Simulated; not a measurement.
## 2H-MoS2 monolayer in a perpendicular field

Aim: how the 2H-MoS2 monolayer screens a field along its normal, and what the field does to its bands. A positive field points along +c.

Main program and level: unnamed code; plane-wave DFT, PBE-D3(BJ), built-in PAW, in the first sound run; inputs show where later runs differ.

Experimental background.

For MoS2 (exfoliated monolayer on hBN, 300 K), “Impact of intrinsic and extrinsic imperfections on the electronic and optical properties of MoS2” (2019, arxiv:1905.01242) gives, by optical absorbance, critical point analysis: band gap (quasiparticle gap onset from absorbance critical point analysis) about 2.33 eV [Weak feature in second derivative of Kramers-Kronig-derived dielectric function, assigned …].

### 1. The structure

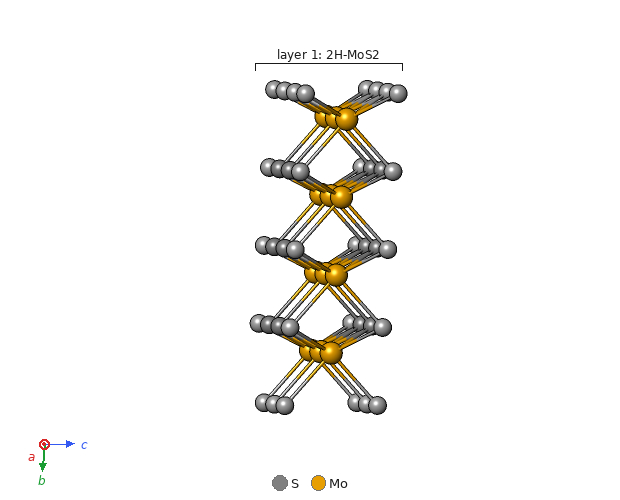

The starting structure, seen from the side, with the c axis across the page (sulfur grey, molybdenum orange). 2×3×1 cells are drawn. Some periodic images of atoms are drawn too.

The cell holds 3 atoms: 2 S and 1 Mo. Cell: a = 3.180 Å, b = 3.180 Å, c = 21.263 Å, α = 90.0°, β = 90.0°, γ = 120.0°. Vacuum lies along c.

### 2. Relaxation

The starting cell is a guess, so the in-plane lattice and the atoms are relaxed first, with the slab cut off from its images along the normal. The program lengthens the vector along the normal by itself, so c and the volume that it reports differ from the typed ones.

File input.yaml:

```yaml
crystal:
  lattice:
    - [3.18, 0.0, 0.0]
    - [-1.59, 2.753960784, 0.0]
    - [0.0, 0.0, 21.262597738]
  atoms:
    - { symbol: S, position: [0.3333333333, 0.6666666667, 0.4232784776] }
    - { symbol: Mo, position: [0.0, 0.0, 0.5] }
    - { symbol: S, position: [0.3333333333, 0.6666666667, 0.5767215224] }
  periodic: [true, true, false]
kpoints:
  mp_grid: { grid: [12, 12, 1] }
hamiltonian:
  xc: pbe
  dispersion: d3bj
scf:
  occupations: { method: fermi_dirac, width: 0.05 }
  convergence: { dr2_threshold: 1.0e-09 }
relax:
  f_tol: 0.004
  max_steps: 90
  cell: {}
output:
  write_potential: true
  write_density: true
  volumetric_format: npy
```

Started as:

```sh
dft run input.yaml --threads 2 --pin off --max-ram 3072MiB --backend cpu --events-out ev --progress --plain --runs-dir out
```

Numbers of over 12 decimals in the logs are rounded to 6 here.

The program printed:

```text
Warning: crystal.periodic: the lattice vector that does not repeat stood 0.000° off the slab's normal, 21.263 Å along it as the deck builds it. The run solves the slab on a vector along the normal, 30.325 Å long, with every atom where it was (on the deck's vector they left 18.00 Å outside them, and the widest stretch free of ions among them is 1.63 Å). A fractional position that the run reports is one of the run's ce [...]
Warning: relax.cell: scf.convergence.dr2_threshold = 1e-9 eV is looser than the 1.70554844551e-10 eV advised for a relaxation that steers and ends on the stress (1e-10 eV for each atom of the cell: 3, times the square of relax.cell.stress_2d_tol = 0.05 N/m over 13.3 Å (the atoms' height at the walk's start and 5 Å past either face), 3.770e-2 GPa, over a crystal's default 0.05). What an SCF threshold leaves in a stress goes as its square root, and in the free energy as the threshold itself, and one threshold admits the most on a small cell: [figures from the program's tests cut] Set scf.convergence.dr2_threshold to 1.70554844551e-10 eV or tighter. [rest of the remark cut]
crystal.periodic: the lattice vector that does not repeat stood 0.000° off the slab's normal, 21.263 Å along it as the deck builds it. The run solves the slab on a vector along the normal, 30.325 Å long, with every atom where it was (on the deck's vector they left 18.00 Å outside them, and the widest stretch free of ions among them is 1.63 Å). A fractional position that the run reports is one of the run's cell, which [...]
Engine: dft, aarch64-unknown-linux-gnu
Pseudopotentials: kind: paw
Pseudopotential: S, paw, valence charge 6, recommended cutoff 420 eV (normal), S.paw
Pseudopotential: Mo, paw, valence charge 14, recommended cutoff 420 eV (normal), Mo.paw
Functional definition: PBE
  parameter kappa = 0.804
  parameter beta = 0.066725
  exchange = pbe_x(kappa = kappa, mu = beta*pi^2/3)
  correlation = pbe_c(beta = beta)
Crystal: 3 atoms, lattice volume = 265.576 Å³
Basis set: ecut = 420 eV, 5225 PW (Γ), exchange–correlation on 48×48×432 points (8 copies of the dense FFT grid, shifted against one another)
Bands: 17, of which v1, the nominal top of the filled ones, is band 13 counted from 1 (12 counted from 0)
Symmetry: 12 space group operations
Space group: P-6m2 (ITA 187), of the structure as read, at distance tolerance 6.4e-5 Å
k-points: 19 of 144 (time reversal used)
Non-local potential: S, projectors of the file, l = 0: 2, l = 1: 2, l = 2: 2
Non-local potential: Mo, projectors of the file, l = 0: 3, l = 1: 2, l = 2: 2, l = 3: 1
PAW form: soft (Blöchl's): semilocal exchange-correlation on the pseudo side does not see the compensation charge
PAW one-centre angular grid: S, 110 points (default); XC on 64 Gauss nodes
PAW one-centre angular grid: Mo, 590 points (default); XC on 64 Gauss nodes
Initial density: superposition of atomic densities (neutral atoms: chi_scale 0, normalization atom), corrected by the library's trained network
Initial wavefunctions: pseudopotential atomic-orbital guess
Functional: x = pbe(κ = 0.804, μ = 0.219515), c = pbe(β = 0.066725)
SCF iter   1: F=—  HF=-6763.655840 eV  |F-HF|=—  |Δ(HF+E_count)|=         —  Δρ=2.44e-3  dr2=5.09e-3  ethr=1.77e-3  ⟨swp⟩=13.8  Hψ=3154  notcnv=0
preconditioner: auto → none  [insulator: Δε(μ)=1.674 eV  Ē_g=7.767 eV  σ=0.050 eV  W_gap=1.00  n_scr=16 (ndim 8)  ℏωp=9.7 eV  f_vac=0.764  D(μ)=0.00/eV (n_scr^D=0)  ε∞_Penn≈2.5]
SCF iter   2: F=—  HF=-6763.663214 eV  |F-HF|=—  |Δ(HF+E_count)|=   7.37e-3  Δρ=1.56e-3  dr2=8.94e-3  ethr=1.96e-5  ⟨swp⟩=3.4  Hψ=1027  notcnv=0
SCF iter   3: F=—  HF=-6763.665470 eV  |F-HF|=—  |Δ(HF+E_count)|=   2.26e-3  Δρ=1.52e-3  dr2=1.50e-2  ethr=1.96e-5  ⟨swp⟩=3.0  Hψ=680  notcnv=0
SCF iter   4: F=—  HF=-6763.664283 eV  |F-HF|=—  |Δ(HF+E_count)|=   1.19e-3  Δρ=6.47e-4  dr2=3.32e-4  ethr=1.96e-5  ⟨swp⟩=2.5  Hψ=477  notcnv=0
SCF iter   5: F=—  HF=-6763.665043 eV  |F-HF|=—  |Δ(HF+E_count)|=   7.60e-4  Δρ=7.71e-5  dr2=3.52e-5  ethr=1.28e-6  ⟨swp⟩=3.3  Hψ=698  notcnv=0
SCF iter   6: F=—  HF=-6763.665048 eV  |F-HF|=—  |Δ(HF+E_count)|=   5.14e-6  Δρ=2.14e-5  dr2=1.70e-6  ethr=1.35e-7  ⟨swp⟩=2.4  Hψ=504  notcnv=0
SCF iter   7: F=—  HF=-6763.665048 eV  |F-HF|=—  |Δ(HF+E_count)|=   2.81e-7  Δρ=5.78e-6  dr2=6.81e-8  ethr=6.55e-9  ⟨swp⟩=2.8  Hψ=677  notcnv=0
SCF iter   8: F=—  HF=-6763.665049 eV  |F-HF|=—  |Δ(HF+E_count)|=   1.14e-7  Δρ=1.35e-6  dr2=2.96e-9  ethr=2.62e-10  ⟨swp⟩=3.3  Hψ=703  notcnv=0
SCF iter   9: F=-6763.665049 eV  HF=-6763.665049 eV  |F-HF|=2.36e-11  |Δ(HF+E_count)|=   4.13e-8  Δρ=2.39e-7  dr2=2.25e-10  ethr=3.85e-12  ⟨swp⟩=12.9  Hψ=2841  notcnv=0
SCF 1 converged in 9 iterations: F = -6763.665049 eV  dr2 = 2.25e-10
  greatest PAW one-centre occupation: 0.998 electrons in one spin orbital (limit 2), on the Mo atom at site 1 (counted from 0), in its partial waves of l = 0
relax step   1: F+E_penalty+E_count = -6763.66504863 eV  Δ(F+E_penalty+E_count) = +0.000e0 eV  max|allowed force component| = 1.241e0 eV/Å  Δτ_max = 0.0000 Å  P = -3.672 N/m  Ω = 265.576 Å³  fix = [c, alpha, beta]  reactions: c -0.000 N/m  (9 SCF iters, accepted)
Crystal: 3 atoms, lattice volume = 265.753 Å³
Initial density: handed on by an earlier stage of this run
Initial wavefunctions: those handed on with the density
iter 1 solved again at ethr=2.15e-4 eV; its pass at ethr=3.10e-3 eV (dr2=5.59e-2 eV) is discarded
SCF iter   1: F=—  HF=-6763.735608 eV  |F-HF|=—  |Δ(HF+E_count)|=         —  Δρ=4.27e-3  dr2=6.72e-2  ethr=2.15e-4  ⟨swp⟩=2.7  Hψ=2881  notcnv=0
eigensolver tolerance schedule calibrated: the retry pair's looser diagonalisation under-reported the residual by θ = 0.17 (0.15/decade); ethr = c·dr2/N_el runs at the constant in force after the calibration composes with the one it found (an armed cap, an earlier calibration), c = 4.7e-2
preconditioner: auto → none  [insulator: Δε(μ)=1.327 eV  Ē_g=8.176 eV  σ=0.050 eV  W_gap=1.00  n_scr=16 (ndim 8)  ℏωp=9.7 eV  f_vac=0.773  D(μ)=0.00/eV (n_scr^D=0)  ε∞_Penn≈2.4]
SCF iter   2: F=—  HF=-6763.753713 eV  |F-HF|=—  |Δ(HF+E_count)|=   1.81e-2  Δρ=5.07e-3  dr2=2.04e-1  ethr=1.21e-4  ⟨swp⟩=3.7  Hψ=827  notcnv=0  recentre
SCF iter   3: F=—  HF=-6763.726310 eV  |F-HF|=—  |Δ(HF+E_count)|=   2.74e-2  Δρ=2.34e-3  dr2=1.78e-2  ethr=1.21e-4  ⟨swp⟩=4.6  Hψ=1035  notcnv=0
SCF iter   4: F=—  HF=-6763.723295 eV  |F-HF|=—  |Δ(HF+E_count)|=   3.01e-3  Δρ=3.45e-4  dr2=1.29e-4  ethr=3.21e-5  ⟨swp⟩=3.2  Hψ=677  notcnv=0
SCF iter   5: F=—  HF=-6763.723304 eV  |F-HF|=—  |Δ(HF+E_count)|=   8.93e-6  Δρ=1.11e-4  dr2=1.71e-5  ethr=2.32e-7  ⟨swp⟩=3.4  Hψ=780  notcnv=0
[...]
Crystal: 3 atoms, lattice volume = 261.434 Å³
Basis set: ecut = 420 eV, 5081 PW (Γ), exchange–correlation on 48×48×432 points (8 copies of the dense FFT grid, shifted against one another)
iter 1 solved again at ethr=4.64e-5 eV; its pass at ethr=3.10e-3 eV (dr2=1.21e-2 eV) is discarded
SCF iter   1: F=—  HF=-6763.766309 eV  |F-HF|=—  |Δ(HF+E_count)|=         —  Δρ=2.01e-3  dr2=1.06e-2  ethr=4.64e-5  ⟨swp⟩=3.3  Hψ=3090  notcnv=0
preconditioner: auto → none  [insulator: Δε(μ)=1.799 eV  Ē_g=8.123 eV  σ=0.050 eV  W_gap=1.00  n_scr=16 (ndim 8)  ℏωp=9.7 eV  f_vac=0.767  D(μ)=0.00/eV (n_scr^D=0)  ε∞_Penn≈2.4]
SCF iter   2: F=—  HF=-6763.766781 eV  |F-HF|=—  |Δ(HF+E_count)|=   4.71e-4  Δρ=1.72e-3  dr2=2.00e-2  ethr=4.08e-5  ⟨swp⟩=3.1  Hψ=684  notcnv=0
SCF iter   3: F=—  HF=-6763.764698 eV  |F-HF|=—  |Δ(HF+E_count)|=   2.08e-3  Δρ=1.03e-3  dr2=5.67e-3  ethr=4.08e-5  ⟨swp⟩=3.2  Hψ=727  notcnv=0
SCF iter   4: F=—  HF=-6763.764002 eV  |F-HF|=—  |Δ(HF+E_count)|=   6.96e-4  Δρ=4.89e-4  dr2=9.67e-4  ethr=2.18e-5  ⟨swp⟩=1.3  Hψ=363  notcnv=0
SCF iter   5: F=—  HF=-6763.763982 eV  |F-HF|=—  |Δ(HF+E_count)|=   1.96e-5  Δρ=9.77e-5  dr2=4.57e-5  ethr=3.72e-6  ⟨swp⟩=3.0  Hψ=573  notcnv=0
SCF iter   6: F=—  HF=-6763.763976 eV  |F-HF|=—  |Δ(HF+E_count)|=   6.30e-6  Δρ=5.99e-5  dr2=2.34e-5  ethr=1.76e-7  ⟨swp⟩=3.5  Hψ=707  notcnv=0
SCF iter   7: F=—  HF=-6763.763980 eV  |F-HF|=—  |Δ(HF+E_count)|=   4.24e-6  Δρ=4.87e-5  dr2=2.20e-5  ethr=8.99e-8  ⟨swp⟩=1.2  Hψ=338  notcnv=0
SCF iter   8: F=—  HF=-6763.763976 eV  |F-HF|=—  |Δ(HF+E_count)|=   4.29e-6  Δρ=2.50e-5  dr2=7.14e-6  ethr=8.45e-8  ⟨swp⟩=1.7  Hψ=393  notcnv=0
SCF iter   9: F=—  HF=-6763.763977 eV  |F-HF|=—  |Δ(HF+E_count)|=   1.36e-6  Δρ=2.12e-6  dr2=5.04e-8  ethr=2.75e-8  ⟨swp⟩=3.1  Hψ=586  notcnv=0
SCF iter  10: F=—  HF=-6763.763976 eV  |F-HF|=—  |Δ(HF+E_count)|=   5.09e-7  Δρ=1.08e-6  dr2=2.07e-9  ethr=1.94e-10  ⟨swp⟩=3.4  Hψ=752  notcnv=0
SCF iter  11: F=—  HF=-6763.763976 eV  |F-HF|=—  |Δ(HF+E_count)|=  2.76e-10  Δρ=1.00e-6  dr2=7.07e-9  ethr=3.85e-12  ⟨swp⟩=12.9  Hψ=2805  notcnv=0
SCF iter  12: F=-6763.763976 eV  HF=-6763.763976 eV  |F-HF|=1.36e-10  |Δ(HF+E_count)|=   1.00e-9  Δρ=2.48e-7  dr2=2.00e-10  ethr=3.85e-12  ⟨swp⟩=8.9  Hψ=2419  notcnv=0
SCF 3 converged in 12 iterations: F = -6763.763976 eV  dr2 = 2.00e-10
relax step   3: F+E_penalty+E_count = -6763.76397645 eV  Δ(F+E_penalty+E_count) = -4.068e-2 eV  max|allowed force component| = 7.428e-2 eV/Å  Δτ_max = 0.0544 Å  P = -0.209 N/m  Ω = 261.434 Å³  energy of the carried Pulay correction = +8.726e-5 eV  fix = [c, alpha, beta]  reactions: c -0.000 N/m  (12 SCF iters, accepted)
[...]
relax step   4: F+E_penalty+E_count = -6763.76428440 eV  Δ(F+E_penalty+E_count) = -3.079e-4 eV  max|allowed force component| = 4.141e-3 eV/Å  Δτ_max = 0.0033 Å  P = -0.011 N/m  Ω = 261.253 Å³  energy of the carried Pulay correction = +9.111e-5 eV  fix = [c, alpha, beta]  reactions: c -0.000 N/m  (7 SCF iters, accepted)
[...]
relax step   5: F+E_penalty+E_count = -6763.76428554 eV  Δ(F+E_penalty+E_count) = -1.142e-6 eV  max|allowed force component| = 2.259e-5 eV/Å  Δτ_max = 0.0002 Å  P = +0.000 N/m  Ω = 261.243 Å³  energy of the carried Pulay correction = +9.132e-5 eV  fix = [c, alpha, beta]  reactions: c +0.000 N/m  (5 SCF iters, accepted)
Initial wavefunctions: pseudopotential atomic-orbital guess (no wavefunctions were taken with the density)
iter 1 solved again at ethr=1.42e-7 eV; its pass at ethr=3.10e-3 eV (dr2=3.69e-5 eV) is discarded
SCF iter   1: F=—  HF=-6763.764189 eV  |F-HF|=—  |Δ(HF+E_count)|=         —  Δρ=1.04e-5  dr2=4.27e-8  ethr=1.42e-7  ⟨swp⟩=6.5  Hψ=4930  notcnv=0
SCF iter   2: F=—  HF=-6763.764189 eV  |F-HF|=—  |Δ(HF+E_count)|=   6.56e-7  Δρ=4.87e-6  dr2=1.13e-8  ethr=1.64e-10  ⟨swp⟩=4.7  Hψ=1010  notcnv=0
SCF iter   3: F=—  HF=-6763.764189 eV  |F-HF|=—  |Δ(HF+E_count)|=   1.32e-8  Δρ=2.47e-6  dr2=4.89e-8  ethr=4.33e-11  ⟨swp⟩=3.2  Hψ=696  notcnv=0  recentre
SCF iter   4: F=—  HF=-6763.764189 eV  |F-HF|=—  |Δ(HF+E_count)|=   6.14e-9  Δρ=1.04e-6  dr2=3.67e-9  ethr=4.33e-11  ⟨swp⟩=2.9  Hψ=546  notcnv=0
SCF iter   5: F=-6763.764189 eV  HF=-6763.764189 eV  |F-HF|=5.09e-11  |Δ(HF+E_count)|=  1.62e-10  Δρ=3.24e-7  dr2=8.28e-11  ethr=3.85e-12  ⟨swp⟩=13.1  Hψ=3108  notcnv=0
SCF 6 converged in 5 iterations: F = -6763.764189 eV  dr2 = 8.28e-11
  Residual-converged pass: ⟨swp⟩=1.1  Hψ=400  notcnv=0  max |occ|·‖R‖ = 7.0e-9 eV (tolerance 1.0e-8 eV)  dr2=8.28e-11  dr2_onsite=1.45e-11  max |Δocc| = 5.6e-20
relax step   6: F+E_penalty+E_count = -6763.76418919 eV  Δ(F+E_penalty+E_count) = +9.635e-5 eV  max|allowed force component| = 5.860e-5 eV/Å  Δτ_max = 0.0000 Å  P = +0.001 N/m  Ω = 261.243 Å³  fix = [c, alpha, beta]  reactions: c +0.000 N/m  stress off target by 9.24e-4 N/m on what of the cell is left free  SCF on the basis re-selected at this cell (its energy is not comparable with the rows above)  (5 SCF iters)
basis re-selected at this cell: Δ(F+E_penalty+E_count) = +9.635e-5 eV, ΔP = +0.001 N/m vs the last step (what re-selecting the basis moved, of the pressure what is left beyond the Pulay correction that the steps carried, after the strain that the cell walked since its last selection, with what the two solves' SCF thresholds leave and, on support functions, any second-order correction that the steps lacked; it is no m [...]
SCF converged after 5 iterations
Free energy (F): -6763.764189 eV
Harris-Foulkes:  -6763.764189 eV  (|F-HF|=5.09e-11)
Internal energy: -6763.764189 eV  (E = F + TS)
E sigma→0 (E₀):  -6763.764189 eV
Fermi energy:    -5.027372 eV
--- Per-component energies (eV) ---
  E_band       = -575.831922
  E_kinetic    = 656.248010
  E_local      = -45455.523119  (includes V_loc(G=0)·N_el)
  E_nonlocal   = 199.139506
  E_hartree    = 22291.348062
  E_xc         = -378.541047
  E_vxc        = -405.026635  (∫ρ·V_xc dr)
  E_paw        = -4401.550970  (= ΣΔE_a)
  E_vpaw       = -153.366584  (= ΣTr[D̂ρ^β])
  E_aug_tail   = 0.000039  (compensation charges beyond the density's cutoff)
  E_ewald      = 20326.072609
  E_disp       = -0.957281  (pairwise vdW)
  E_smearing   = -0.000000  (= −TS)
  E_closure    = -0.000000  (closes the sum)
  Σ components = -6763.764189   (vs F -6763.764189, Δ=0.00e0)
--- Forces (eV/Å), atoms counted from 1 ---
  atom   1  S      0.00000000    -0.00000000    -0.00005860
  atom   2  Mo     0.00000000    -0.00000000    -0.00000000
  atom   3  S      0.00000000    -0.00000000     0.00005860
  max |Σ_I F_I| component: 2.22e-16 eV/Å
--- 2D stress c σ (N/m, compression-positive) ---
        0.000924       0.000000      -0.000000
        0.000000       0.000924      -0.000000
       -0.000000      -0.000000       0.000000
  P = ½ c Tr σ = 0.0009 N/m
--- Band table (eV; the first three rows and the last of 19) ---
  k-point 0: bands = [... 9 lower, -7.7731, -7.3686, -7.3686, -6.0020, -3.0807, -3.0807, -2.8444, -2.8444]
  k-point 1: bands = [... 9 lower, -8.2250, -7.5374, -7.0815, -6.0452, -3.2195, -3.1413, -2.9637, -2.8979]
  k-point 2: bands = [... 9 lower, -8.0736, -7.9340, -7.0101, -6.2590, -3.6121, -3.2788, -3.2391, -2.4821]
  k-point 18: bands = [... 9 lower, -9.4712, -8.8378, -8.1194, -5.9204, -4.1433, -2.8844, -2.3041, -0.9168]
  the weakly bound empty levels are not read free of the cell's end (no_gap_told)
--- Relaxed structure (5 steps of the walk, 5 accepted, 1 SCFs on fresh bases) ---
  F+E_penalty+E_count = -6763.76418919 eV   max|allowed force component| = 5.860e-5 eV/Å   (the final SCF, on the basis selected at the relaxed cell)
  cell:  # Å, volume = 261.2431 Å³
    - [3.153953, -1.44588266341021e-18, 0]
    - [-1.576977, 2.731404, 0]
    - [0, 0, 30.325195]
  atoms:
    - { symbol: S, position: [0.333333, 0.666667, 0.298888] }
    - { symbol: Mo, position: [-4.934324553817781e-17, -2.467162276908891e-17, 0.350576] }
    - { symbol: S, position: [0.333333, 0.666667, 0.402265] }
```

Wall time 53 s (2 threads of Arm Neoverse N1, shared host); peak memory 0.48 GiB; 1.7 min of CPU time.

Step by step:

| step | energy less that of the first step (eV) | largest force component (eV/Å) | volume (Å³) |
| --- | --- | --- | --- |
| 1 | 0.0000 | 1.2410 | 265.58 |
| 2 | -0.0583 | 0.8339 | 265.75 |
| 3 | -0.0989 | 0.0743 | 261.43 |
| 4 | -0.0992 | 0.0041 | 261.25 |
| 5 | -0.0992 | 0.0000 | 261.24 |
| 6* | -0.0991 | 0.0001 | 261.24 |

Relaxation steps marked * repeat the geometry before them on a plane-wave basis chosen anew for their cell, so energy and pressure can jump there.

Forces are held to the 12 operations that the run works with; a distortion that breaks them can't arise in this run.

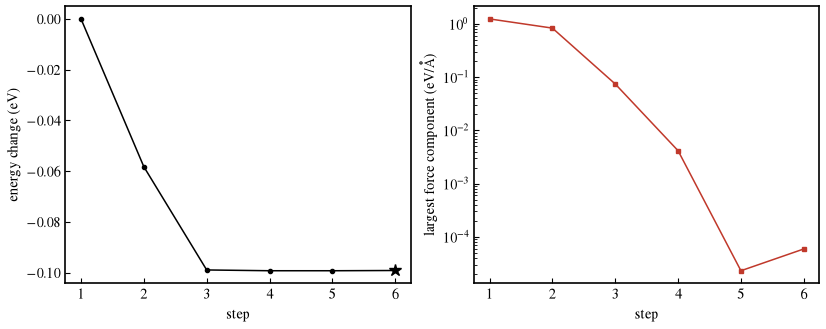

Energy and largest force along the relaxation. Stars mark steps on a basis chosen anew.

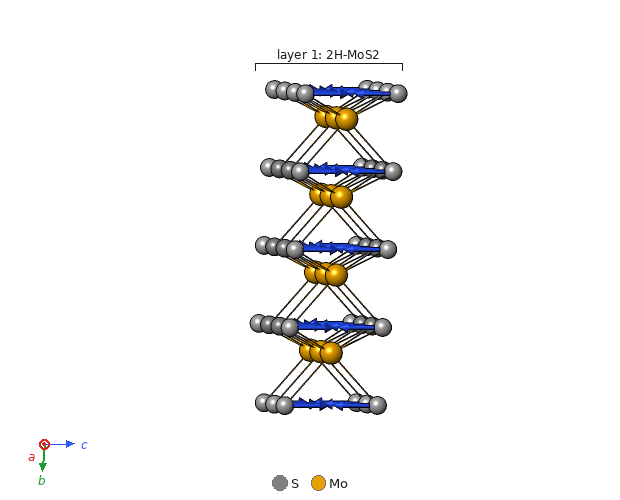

Displacements in the relaxation, exaggerated, measured against the changing cell; the longest in the cell stands for 0.06 Å. 2×3×1 cells are drawn. Some periodic images of atoms are drawn too.

| cell as run | before | after | change |
| --- | --- | --- | --- |
| a (Å) | 3.180 | 3.154 | -0.8 % |
| b (Å) | 3.180 | 3.154 | -0.8 % |

The atoms that moved most (Å, along periodic axes as changes of fractional coordinates times the final cell, across vacuum about the mean position):

| atom | dx | dy | dz | length |
| --- | --- | --- | --- | --- |
| S3 | 0.000 | 0.000 | -0.064 | 0.064 |
| S1 | 0.000 | 0.000 | 0.064 | 0.064 |

The relaxed structure:

```cif
data_structure
_symmetry_space_group_name_H-M 'P 1'
_symmetry_Int_Tables_number 1
_cell_length_a 3.1540
_cell_length_b 3.1540
_cell_length_c 30.3252
_cell_angle_alpha 90.000
_cell_angle_beta 90.000
_cell_angle_gamma 120.000
_cell_volume 261.24
loop_
_atom_site_label
_atom_site_type_symbol
_atom_site_fract_x
_atom_site_fract_y
_atom_site_fract_z
_atom_site_occupancy
S1 S 0.33333 0.66667 0.29889 1
Mo2 Mo 0.00000 0.00000 0.35058 1
S3 S 0.33333 0.66667 0.40226 1
```

The lattice constant a goes from 3.180 to 3.154 Å.

(Part 1 of 3 ends here.)

[Logs are printed without paths, hosts, clocks, repeated set-up lines and the standing remarks that a program may print on its own settings, such as how far it seeks lower states.]

[Hosts, paths, dates, database ids (printed as entryN), source tags and the programs' standing remarks are cut or masked in the printed files.]

[Maps of the electrostatic potential energy from the program leave out the sawtooth potential of an applied field or a dipole correction, so their vacuum need not be flat; planar profiles and work functions include it.]
